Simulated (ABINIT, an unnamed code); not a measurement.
# BaS (Fm-3m): Bethe-Salpeter spectra with ABINIT, part 3 of 3

Wanted: excitons and ε₂ of BaS (Fm-3m).

ABINIT 10.8.3.22 (patched build) and the unnamed code; LDA and many-body steps on it, plane waves. Known limits of the many-body steps: not at the basis limit; no spin-orbit coupling; bindings not settled in the k mesh.

So far. Step 8 (Dielectric constant by perturbation theory): The field response gives a mean ε∞ of 4.97, which the model screening below takes as its input. Step 10 (Empty states on the mesh, 4×4×4 mesh, 22 bands): On this mesh the gap is 2.032 eV.

## 11. Shifted k mesh (4×4×4)

This step: Bethe-Salpeter equation on LDA with a scissors shift, plane waves, norm-conserving pseudopotentials.

The input, run.abi:

```
acell 3*1.0 Angstrom
rprim 
  0.000000000000 3.193750000000 3.193750000000
  3.193750000000 0.000000000000 3.193750000000
  3.193750000000 3.193750000000 0.000000000000
ntypat 2
znucl 56 16
natom 2
typat 1 2
xred 
  0.000000000000 0.000000000000 0.000000000000
  0.500000000000 0.500000000000 0.500000000000
pp_dirpath "pseudos"
pseudos "Ba.upf, S.upf"
ecut 21
ngkpt 4 4 4
nshiftk 1
shiftk 0.11 0.21 0.31
kptopt 3
chksymbreak 0
istwfk *1
occopt 1
irdwfk 1
optdriver 99
bs_calctype 1
mbpt_sciss 1.416 eV
bs_loband 6
nband 14
bs_exchange_term 1
bs_coulomb_term 21
bs_coupling 0
bs_algorithm 2
bs_freq_mesh 0 10 0.1 eV
zcut 0.15 eV
ecuteps 3
ecutwfn 12
inclvkb 2
mdf_epsinf 4.97
irdden 1
bs_haydock_niter 300
bs_haydock_tol -0.02 0
indata_prefix "in"
outdata_prefix "out"
tmpdata_prefix "tmp"
```

Launch:

```sh
$ abinit run.abi > log
```

Numbers of over 12 decimals in the logs are rounded to 6 here.

The program printed:

```text
.Version 10.8.3.22 of ABINIT. v10.8.2 released Aug 2026.

 Symmetries : space group Fm -3 m (#225); Bravais cF (face-center cubic)
[... echo of the input left out ...]
== DATASET  1 ==================================================================
-   mpi_nproc: 1, omp_nthreads: -1 (-1 if OMP is not activated)

--- !DatasetInfo
iteration_state: {dtset: 1, }
dimensions: {natom: 2, nkpt: 64, mband: 14, nsppol: 1, nspinor: 1, nspden: 1, mpw: 885, }
cutoff_energies: {ecut:  12.0, pawecutdg:  -1.0, }
[...]
0.1000   4.9764   0.0068   4.0585   0.0025   4.4866   0.0039
   0.2000   4.9832   0.0138   4.0610   0.0050   4.4905   0.0079
[...]
0.8000   5.1285   0.0630   4.1124   0.0211   4.5713   0.0336
   0.9000   5.1735   0.0739   4.1275   0.0241   4.5952   0.0386

== END DATASET(S) ==============================================================
================================================================================

 -outvars: echo values of variables after computation  --------
           etotal      0.0000000000E+00
            nband          14
             nkpt          64
          spgroup         225
 [... the other variables as echoed above ...]

 Calculation completed.
```

Numbers from this step:

| Item | Value |
| --- | --- |
| direct gap of the transition levels | 3.575 eV |
| transitions in the window | 1152 |
| Coulomb term of one mesh cell | 0.5111 eV |

## 12. Empty states on the mesh, 6×6×6 mesh, 22 bands

This step: DFT, LDA, plane waves, norm-conserving pseudopotentials.

The input, run.abi:

```
acell 3*1.0 Angstrom
rprim 
  0.000000000000 3.193750000000 3.193750000000
  3.193750000000 0.000000000000 3.193750000000
  3.193750000000 3.193750000000 0.000000000000
ntypat 2
znucl 56 16
natom 2
typat 1 2
xred 
  0.000000000000 0.000000000000 0.000000000000
  0.500000000000 0.500000000000 0.500000000000
pp_dirpath "pseudos"
pseudos "Ba.upf, S.upf"
ecut 21
ngkpt 6 6 6
nshiftk 1
shiftk 0.11 0.21 0.31
kptopt 3
chksymbreak 0
iscf -2
irdden 1
istwfk *1
nband 22
nbdbuf 4
tolwfr 1e-09
nstep 60
prtvol 0
indata_prefix "in"
outdata_prefix "out"
tmpdata_prefix "tmp"
```

Launch:

```sh
$ abinit run.abi > log
```

The program printed:

```text
.Version 10.8.3.22 of ABINIT. v10.8.2 released Aug 2026.

 Symmetries : space group Fm -3 m (#225); Bravais cF (face-center cubic)
[... echo of the input left out ...]
== DATASET  1 ==================================================================
-   mpi_nproc: 1, omp_nthreads: -1 (-1 if OMP is not activated)

--- !DatasetInfo
iteration_state: {dtset: 1, }
dimensions: {natom: 2, nkpt: 216, mband: 22, nsppol: 1, nspinor: 1, nspden: 1, mpw: 2040, }
cutoff_energies: {ecut:  21.0, pawecutdg:  -1.0, }
[...]
-0.83000   -0.28012   -0.27832   -0.27824   -0.24826    0.12532    0.12755    0.12814
   0.25349    0.26520    0.26748    0.26817    0.30331    0.30576    0.43566    0.66067
   0.66237    0.66966    0.73009    0.73993    0.74271    0.78721
 prteigrs : prtvol=0 or 1, do not print more k-points.

== END DATASET(S) ==============================================================
================================================================================

 -outvars: echo values of variables after computation  --------
            nband          22
             nkpt         216
          spgroup         225
 [... the other variables as echoed above ...]

 Calculation completed.
```

Numbers from this step:

```
gap                                                           : 1.986 eV
k of the valence top                                          : 0.0183, 0.035, 0.0517
k of the conduction bottom                                    : 0.0183, -0.465, -0.4483
least direct gap                                              : 2.115 eV
k points computed                                             : 216
lowest point of the top converged band, above the valence top : 11.71 eV
```

On this mesh the gap is 1.986 eV.

## 13. Denser, shifted k mesh (6×6×6)

This step: Bethe-Salpeter equation on LDA with a scissors shift, plane waves, norm-conserving pseudopotentials.

run.abi, as its differences from that of step 12:

```diff
@@ -20,10 +20,23 @@
 chksymbreak 0
-iscf -2
+istwfk *1
+occopt 1
+irdwfk 1
+optdriver 99
+bs_calctype 1
+mbpt_sciss 1.416 eV
+bs_loband 6
+nband 14
+bs_exchange_term 1
+bs_coulomb_term 21
+bs_coupling 0
+bs_algorithm 2
+bs_freq_mesh 0 10 0.1 eV
+zcut 0.15 eV
+ecuteps 3
+ecutwfn 12
+inclvkb 2
+mdf_epsinf 4.97
 irdden 1
-istwfk *1
-nband 22
-nbdbuf 4
-tolwfr 1e-09
-nstep 60
-prtvol 0
+bs_haydock_niter 300
+bs_haydock_tol -0.02 0
 indata_prefix "in"
```

Launch:

```sh
$ abinit run.abi > log
```

The program printed:

```text
.Version 10.8.3.22 of ABINIT. v10.8.2 released Aug 2026.

 Symmetries : space group Fm -3 m (#225); Bravais cF (face-center cubic)
[... echo of the input left out ...]
== DATASET  1 ==================================================================
-   mpi_nproc: 1, omp_nthreads: -1 (-1 if OMP is not activated)

--- !DatasetInfo
iteration_state: {dtset: 1, }
dimensions: {natom: 2, nkpt: 216, mband: 14, nsppol: 1, nspinor: 1, nspden: 1, mpw: 895, }
cutoff_energies: {ecut:  12.0, pawecutdg:  -1.0, }
[...]
0.1000   4.8527   0.0061   3.9811   0.0024   4.3894   0.0036
   0.2000   4.8588   0.0124   3.9835   0.0047   4.3930   0.0072
[...]
0.8000   4.9886   0.0558   4.0315   0.0197   4.4670   0.0307
   0.9000   5.0283   0.0651   4.0455   0.0225   4.4888   0.0351

== END DATASET(S) ==============================================================
================================================================================

 -outvars: echo values of variables after computation  --------
           etotal      0.0000000000E+00
            nband          14
             nkpt         216
          spgroup         225
 [... the other variables as echoed above ...]

 Calculation completed.
```

Numbers from this step:

```
direct gap of the transition levels : 3.531 eV
transitions in the window           : 3888
Coulomb term of one mesh cell       : 0.3407 eV
```

The ε₂ has structure finer than the step of the table below, so its rows give means over 1 eV, whole bins alone (the curve runs from 0 to 10 eV). Peaks (eV: height): BSE 6.1: 8.32, 6.8: 7.17; no electron-hole interaction 6.6: 7.00, 7.9: 7.50; Kohn-Sham, no shift 5.2: 7.02, 6.5: 7.52.

Mean over the three Cartesian directions of q; broadening 0.15 eV; transition window only. Limits: finite bands, cutoff and mesh; no spin-orbit coupling; exciton not shown settled in the k mesh. The ε₂ by photon energy; means over each step:

```csv
photon energy (eV),BSE,no electron-hole interaction,"Kohn-Sham, no shift"
1,0.0411,0.0259,0.0826
2,0.128,0.0686,0.822
3,1.23,0.307,2.46
4,3.14,1.77,3.55
5,4.59,3.21,5.61
6,6.82,4.52,6.82
7,6.34,6.61,6.08
8,4.44,6.81,3.65
9,2.63,4.58,1.65
```

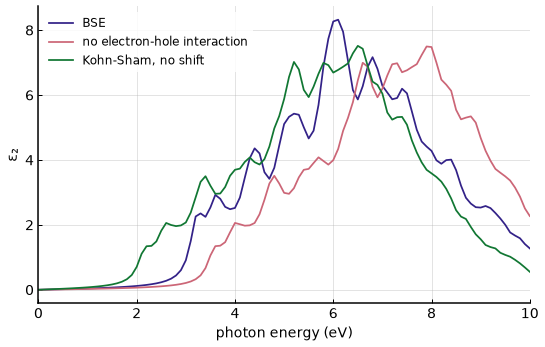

ε₂ against photon energy.

## 14. First band above the last

run.abi, as its differences from that of step 13:

```diff
@@ -15,6 +15,6 @@
 ecut 21
-ngkpt 6 6 6
+ngkpt 4 4 4
 nshiftk 1
-shiftk 0.11 0.21 0.31
-kptopt 3
+shiftk 0 0 0
+kptopt 1
 chksymbreak 0
@@ -26,17 +26,14 @@
 mbpt_sciss 1.416 eV
-bs_loband 6
-nband 14
+bs_loband 11
+nband 11
 bs_exchange_term 1
-bs_coulomb_term 21
+bs_coulomb_term 11
 bs_coupling 0
-bs_algorithm 2
-bs_freq_mesh 0 10 0.1 eV
+bs_algorithm 1
+bs_freq_mesh 0 6 0.05 eV
 zcut 0.15 eV
-ecuteps 3
+ecuteps 3.6
 ecutwfn 12
 inclvkb 2
-mdf_epsinf 4.97
-irdden 1
-bs_haydock_niter 300
-bs_haydock_tol -0.02 0
+irdscr 1
 indata_prefix "in"
```

Launch:

```sh
$ abinit run.abi > log
```

The program printed:

```text
.Version 10.8.3.22 of ABINIT. v10.8.2 released Aug 2026.

 Symmetries : space group Fm -3 m (#225); Bravais cF (face-center cubic)
================================================================================
 Values of the parameters that define the memory need of the present run
     intxc =       0    ionmov =       0      iscf =       7    lmnmax =       6
     lnmax =       6     mgfft =      30  mpssoang =       3    mqgrid =    3001
     natom =       2  nloc_mem =       1    nspden =       1   nspinor =       1
    nsppol =       1      nsym =      48    n1xccc =    2501    ntypat =       2
    occopt =       1   xclevel =       1
-    mband =          11        mffmem =           1         mkmem =           8
       mpw =         893          nfft =       27000          nkpt =           8
================================================================================
  Rough estimation (10% accuracy) of disk space for files :
================================================================================

--------------------------------------------------------------------------------
------------- Echo of variables that govern the present computation ------------
--------------------------------------------------------------------------------
 -outvars: echo values of preprocessed input variables --------
            acell      1.8897261259E+00  1.8897261259E+00  1.8897261259E+00 Bohr

     bs_algorithm           1
     bs_freq_mesh      0.00000000E+00  2.20495933E-01  1.83746611E-03 Hartree
        bs_loband          11
      chksymbreak           0
             ecut      1.20000000E+01 Hartree
          ecuteps      3.60000000E+00 Hartree
          ecutwfn      1.20000000E+01 Hartree
-          fftalg         112
           irdscr           1
[...]
8)    -2.50000000E-01  5.00000000E-01  2.50000000E-01       0.09375

 Together with 48 symmetry operations and time-reversal symmetry
 yields    64 points in the full Brillouin Zone.

 vcoul_init : cutoff-mode = AUXILIARY_FUNCTION
 q-points for optical limit:   1
     1)      0.000010    0.000020    0.000030
 setmesh: FFT mesh size selected  =    24x   24x   24
          total number of points  =        13824

 ==== Fundamental parameters for the solution of the Bethe-Salpeter equation: ====
 Algorithm: Direct diagonalization.
 Dimension of the v, W matrices,  npweps  = 137
 Cutoff for the wavefunctions,    npwwfn  = 893
 Number of k-points in the IBZ,   nkibz   = 8
 Highest empty band included,     nband   = 11
 === Spin UP ===
 Number of resonant transitions          0
 Lowest occupied state                   11
 Highest occupied state                  8
 Lowest unoccupied state                 9
 Highest unoccupied state                11
 Minimum frequency [eV]           Emin    =   0.00
 Maximum frequency [eV]           Emax    =   6.00
 Frequency step [eV]              dE      =   0.05
 Lorentzian broadening [eV]       eta     =   0.15
 RPA L0 with KS energies and KS wavefunctions
 Scissors operator energy [eV] =          1.42
 Local fields effects (v term) included
 Excitonic effects (W term) included
 Full W_GG' included
 W is read from an external SCR file
 Resonant-only calculation (Hermitian case)

 Calculating epsilon_Macro(q-->0,w), along the following directions:
 q = (  1.109147  0.000000  0.000000) [r.l.u.]
 q = (  0.000000  1.109147  0.000000) [r.l.u.]
 q = (  0.000000  0.000000  1.109147) [r.l.u.]
 q = (  0.000000  0.960550  0.960550) [r.l.u.]
 q = (  0.960550  0.000000  0.960550) [r.l.u.]
 q = (  0.960550  0.960550  0.000000) [r.l.u.]
 Number of electrons calculated from density =   15.9974; Expected =   16.0000
 average of density, n =  0.036385
 r_s =    1.8721
 omega_plasma =   18.3999 [eV]

. Writing resonant excitonic Hamiltonian on file out_BSR; file size=   0.00 [Gb].

--- !ERROR
message: |
    Wrong number of transitions: my_hsize= 0

--- from the log ---
Wrong number of transitions: my_hsize= 0
```

The run stopped with an error.

The program's words: Wrong number of transitions: my_hsize= 0

The fault put into this input: a window without a filled band.

## 15. The runs together

```
                                   run   mesh  transitions  broadening (eV)  direct gap (eV)  lowest state (eV)  binding (eV)  mesh cell's term (eV)  tallest peak (eV)  height
            triplet (no exchange term)  4×4×4         1152             0.15            3.495              2.977         0.518                  0.498                  -       -
                   beyond Tamm-Dancoff  4×4×4         1152             0.15            3.495              3.000         0.495                  0.498               5.45    10.7
RPA with local fields (no direct term)  4×4×4         1152             0.15            3.495                  -             -                      -               6.10    7.35
                       model screening  4×4×4         1152             0.15            3.495                  -             -                  0.511               5.50    10.5
                shifted k mesh (4×4×4)  4×4×4         1152             0.15            3.575                  -             -                  0.511               6.60    8.17
        denser, shifted k mesh (6×6×6)  6×6×6         3888             0.15            3.531                  -             -                  0.341               6.10    8.32
```

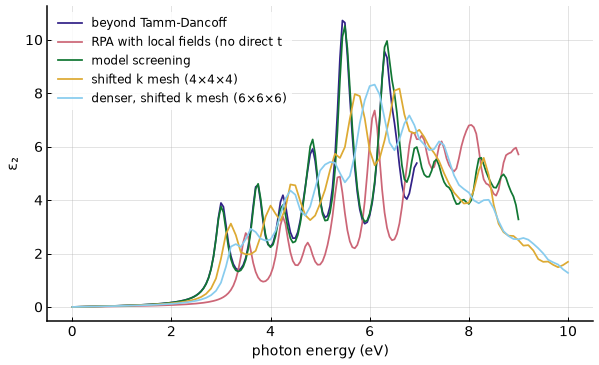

The spectra of the runs.

## 16. Results

| Property | Result |
| --- | --- |
| triplet (no exchange term) | lowest state 2.977 eV (not settled in the k mesh) |
| beyond Tamm-Dancoff | lowest state 3.000 eV (not settled in the k mesh) |
| RPA with local fields (no direct term) | tallest peak 6.1 eV |
| model screening | tallest peak 5.5 eV |
| shifted k mesh (4×4×4) | tallest peak 6.6 eV |
| denser, shifted k mesh (6×6×6) | tallest peak 6.1 eV |

What this shows: On the 4×4×4 mesh the lowest exciton lies at 2.977 eV, 0.518 eV below the direct gap; one cell of the mesh carries a screened Coulomb term of 0.50 eV, so this binding is not shown settled. Beyond Tamm-Dancoff, against «triplet (no exchange term)»: the lowest state moves by +0.023 eV (keys changed: bs_exchange_term and bs_coupling). Shifted k mesh (4×4×4), against «model screening (4×4×4)»: the tallest peak goes from 5.50 eV to 6.60 eV (keys changed: shiftk, kptopt, bs_freq_mesh and ecuteps). Denser, shifted k mesh (6×6×6), against «shifted k mesh (4×4×4)»: the tallest peak goes from 6.60 eV to 6.10 eV (keys changed: ngkpt). For «beyond Tamm-Dancoff» the program prints the energy to 0.01 eV alone, so further digits and smaller shifts mean nothing. A rigid shift treats all transitions alike. In the G0W0 table the openings from the upper filled bands to the empty bands at the same k run from +1.38 to +1.79 eV (median +1.66), where the shift is +1.42 eV, so peaks stand off by such differences. Lines within a few meV of each other can be one level split by numerical noise, or distinct levels. Screening is static and electronic alone, and only transitions inside the band window count. The many-body steps are scalar-relativistic: spin-orbit coupling is not in them.

[Paths, hosts, dates, memory and timing lines, banners, echoed tables and standing remarks are left out of the program output.]

[Logs are printed without paths, hosts, clocks, repeated set-up lines and the standing remarks that a program may print on its own settings, such as how far it seeks lower states.]

[Runs of the session that timed out or met a known fault of the program may be left out.]

[Hosts, paths, dates, database ids (printed as entryN), source tags and the programs' standing remarks are cut or masked in the printed files.]

[G0W0 gaps are taken among the corrected bands and points alone; a level outside them can change the order at an edge.]

[Where the unnamed code stands beside ABINIT at settings called matched, ABINIT's density can come from a denser mesh and the files from another edition; pairs whose starting gaps differed by over 0.03 eV were left out, so agreement reads better than it is.]
